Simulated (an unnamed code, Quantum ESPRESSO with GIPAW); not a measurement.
# Solid-state NMR of KHCO2 by GIPAW, part 2 of 2

Aim: the magnetic shielding tensor of every site in KHCO2 and the field gradients at its nuclei.

Quantum ESPRESSO with GIPAW; PBEsol.

So far. Step 3 (Shieldings): In this run the largest span is that of O (site symmetry m), with principal values -286.9, -98.0 and 196.0 ppm. On H the most shielded direction lies along its short bond to C.

## 4. Quadrupolar couplings

Level of this step: DFT, PBEsol, plane-wave PAW, default files, scalar-relativistic, field gradients (unnamed code).

2H, 17O and 39K have a quadrupole moment, which couples to the field gradient and broadens the lines. The gradient is a property of the ground-state density and needs no response; it is taken from a second code that counts the whole PAW charge. C_Q = eQV_zz/h, with Q = 0.00285783 barn for 2H, -0.02558 barn for 17O, 0.0603 barn for 39K.

This step: DFT, PBEsol, plane-wave PAW, default files (PAW set soft_2), scalar-relativistic, field gradients (unnamed code), on the same atoms.

The input, input.yaml:

```yaml
crystal:
  lattice:
    - [2.965597, -3.475583, 0.0]
    - [2.965597, 3.475583, 0.0]
    - [0.0, 0.0, 7.05183]
  atoms:
    - { symbol: K, position: [0.0, 0.0, 0.0] }
    - { symbol: K, position: [0.0, 0.0, 0.5] }
    - { symbol: O, position: [0.8765836022, 0.5026048535, 0.25] }
    - { symbol: O, position: [0.5026048535, 0.8765836022, 0.75] }
    - { symbol: O, position: [0.1234163978, 0.4973951465, 0.75] }
    - { symbol: O, position: [0.4973951465, 0.1234163978, 0.25] }
    - { symbol: C, position: [0.3960051563, 0.6039948437, 0.75] }
    - { symbol: C, position: [0.6039948437, 0.3960051563, 0.25] }
    - { symbol: H, position: [0.5573849752, 0.4426150248, 0.75] }
    - { symbol: H, position: [0.4426150248, 0.5573849752, 0.25] }
kpoints:
  mp_grid: { grid: [4, 4, 3] }
scf:
  occupations: { method: fixed }
hamiltonian:
  xc: pbesol
output:
  forces: false
  stress: false
  efg:
    quadrupole_moments_barn: { K: 0.0603, O: -0.02558, H: 0.00285783 }
```

Started as:

```sh
$ dft run input.yaml --threads 4 --pin off --max-ram 8192MiB --backend cpu --events-out ev --progress --plain --runs-dir out
```

Log:

```text
[... set-up, SCF cycles and energies left out ...]
--- PAW observables at the nuclei: V_zz in 10²¹ V/m², potentials from the cell's mean, atoms counted from 1 ---
  atom   1  K  V_zz =    +0.436229   η = 0.4546   by run symmetry: allowed   C_q = +0.6360 MHz
  atom   2  K  V_zz =    +0.436229   η = 0.4546   by run symmetry: allowed   C_q = +0.6360 MHz
  atom   3  O  V_zz =   -12.502545   η = 0.3297   by run symmetry: allowed   C_q = +7.7331 MHz
  atom   4  O  V_zz =   -12.502545   η = 0.3297   by run symmetry: allowed   C_q = +7.7331 MHz
  atom   5  O  V_zz =   -12.502545   η = 0.3297   by run symmetry: allowed   C_q = +7.7331 MHz
  atom   6  O  V_zz =   -12.502545   η = 0.3297   by run symmetry: allowed   C_q = +7.7331 MHz
  atom   7  C  V_zz =    +3.730725   η = 0.3970   by run symmetry: allowed
  atom   8  C  V_zz =    +3.730725   η = 0.3970   by run symmetry: allowed
  atom   9  H  V_zz =    +2.342460   η = 0.0046   by run symmetry: allowed   C_q = +0.1619 MHz
  atom  10  H  V_zz =    +2.342460   η = 0.0046   by run symmetry: allowed   C_q = +0.1619 MHz
[the lines on potentials at the nuclei are left out]
```

Elapsed: 0.98 s, on 4 threads of Arm Neoverse V2, shared host; peak memory 0.44 GiB.

gipaw.x (job efg) gives them too; on PAW files it lacks the augmentation charge of neighbouring atoms. V_zz in 10²¹ V/m²:

| site | unnamed code | gipaw.x | η_Q, first | η_Q, second |
| --- | --- | --- | --- | --- |
| K | 0.436 | 0.463 | 0.45 | 0.61 |
| O | -12.503 | -12.644 | 0.33 | 0.30 |
| C | 3.731 | 4.342 | 0.40 | 0.38 |
| H | 2.342 | 2.442 | 0.00 | 0.03 |

Among gradients over 0.05 the ratio is farthest from one on C, by 16 %; the first column is used below.

Among nuclei of half-integer spin the second-order effect is largest for 17O on O (spin 5/2, C_Q 7.73 MHz): at 9.4 T it moves the centre of gravity of the MAS line by -126 ppm from δ_iso, and by a quarter of that at twice the field, by δ_Q = −(3/40)(C_Q/ν0)²(1 + η²/3)[I(I+1) − 3/4]/[I²(2I−1)²] × 10⁶ ppm with ν0 = 54.3 MHz.

## 5. Sites, surroundings and shifts

A shielding is counted from the bare nucleus and a shift from a reference compound, with the opposite sign. A fitted line does better than one reference, as its slope takes up part of the functional's error. For ¹H and ⁷Li, with little paramagnetic shielding, slope and scatter come mostly from geometry, vibration and the shape term.

Reference lines, from the same functional and files: 13C: δ = (162.2 − σ), zero at TMS, fitted to 6 measured values, from C, KHCO3, Li2CO3, MgCO3, Na2CO3 and SiC, with a scatter of 0.77 ppm r.m.s., on σ without the shape term; 1H: δ = (29.71 − σ) / 1.204, zero at TMS, fitted to 11 measured values, from Ca(BH4)2, Ca(OH)2, CsH2PO4, LiBH4, LiH, MgH2, NaH, NaOH and NH4H2PO4, with a scatter of 0.61 ppm r.m.s., with σ taken with the shape term of a sphere (6.6 ppm here). Kinds of site that fitted badly were split off after the misses were seen, so the scatter is that of the points kept.

Covalently bonded atoms count as neighbours within 1.18 times the sum of their radii. Otherwise a cation's neighbours lie within 1.2 times its shortest bond (1.3 for large cations, each anion's radius taken off where they differ), and an anion's are the cations that count it.

| site | atom no. | atoms in cell | surroundings | bonds (Å) | δ_iso (ppm) | C_Q (MHz) | η_Q |
| --- | --- | --- | --- | --- | --- | --- | --- |
| K | 1 | 2 | KO8 | 2.86 to 3.02 | - | 0.64 | 0.45 |
| O | 3 | 4 | bound to CK4 | 1.26 to 3.02 | - | 7.73 | 0.33 |
| C | 7 | 2 | CO2H | 1.12 to 1.26 | 172.6 | - | - |
| H | 9 | 2 | bound to C | 1.122 | 7.16 | 0.162 | 0.00 |

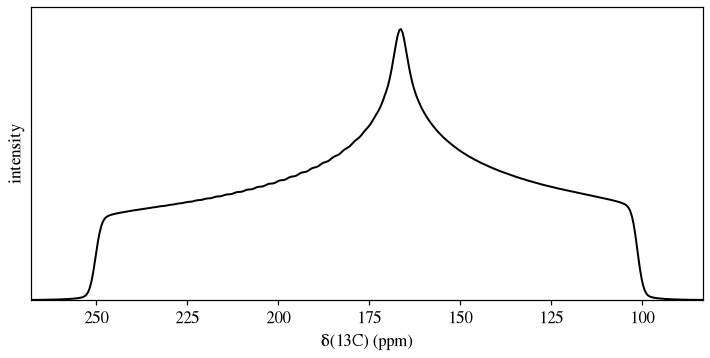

Simulated spectrum: 13C static powder, 20 T (214.2 MHz), lines broadened by 3.0 ppm; rigid lattice, with dipolar and J couplings left out. Most prominent maxima (ppm: height): 166.2: 1.00.

Simulated spectrum, 1H MAS at 100 kHz, 16.4 T (698.3 MHz), lines broadened by 0.5 ppm; rigid lattice, with dipolar and J couplings left out: a single narrow line at 7.16 ppm.

## 6. What the settings change

Each row names what was changed: another mesh tests the sampling of the zone; another cutoff tests the basis.

Changes of σ_iso (ppm) against the run above (PBEsol, cutoffs 55 and 330 Ry, mesh 4×4×3).

| run | f-sum miss | K | O | C | H |
| --- | --- | --- | --- | --- | --- |
| mesh 5×5×4 | 0.0039 | -0.0 | +0.0 | +0.0 | -0.00 |
| cutoffs 70 and 420 Ry | 0.0025 | +0.7 | +0.4 | -0.8 | +0.03 |

The largest move is -0.8 ppm, on C, from cutoffs 70 and 420 Ry.

## 7. Outcome

```yaml
13c_shift: 172.6 ppm
1h_shift: 7.16 ppm
2h_size_of_c_q: 0.162 MHz
17o_shielding_without_shape_term: -63.0 ppm
17o_size_of_c_q: 7.73 MHz
39k_shielding_without_shape_term: 1202.3 ppm
39k_size_of_c_q: 0.64 MHz
```

In words: 13C has one site (CO2H), with isotropic shift 172.6 ppm. 1H has one site (bound to C), with isotropic shift 7.16 ppm. Going to mesh 5×5×4 changes no isotropic shielding by more than 0.019 ppm, so the main run is converged in that respect. Going to cutoffs 70 and 420 Ry changes no isotropic shielding by more than 0.76 ppm, so the main run is converged in that respect. Hydrogen's values are less sure: spans of ¹H carry errors of some ppm on PAW files, the bulk susceptibility matters on its narrow scale, and it is treated as a fixed classical nucleus at 0 K. In PBE checks against another PAW code, field gradients made this way came out 2 to 6 % larger on O (three silicas and corundum) and 10 % smaller on Al (corundum alone). This build of gipaw.x prints that it is not audited and that its numbers are no references by themselves. It also reports spline_ps as false although the input sets it; why was not traced.

[Banner, clock, file and message-heading lines were taken out of the pw.x and gipaw.x logs.]

[Logs are printed without paths, hosts, clocks, repeated set-up lines and the standing remarks that a program may print on its own settings, such as how far it seeks lower states.]

[Hosts, paths, dates, database ids (printed as entryN), source tags and the programs' standing remarks are cut or masked in the printed files.]

[Where no reference line passes its bar on scatter, no shift is given, so a measured shift of this compound may stand uncompared.]

[This study's Quantum ESPRESSO runs used a patched development version (8.0dev).]
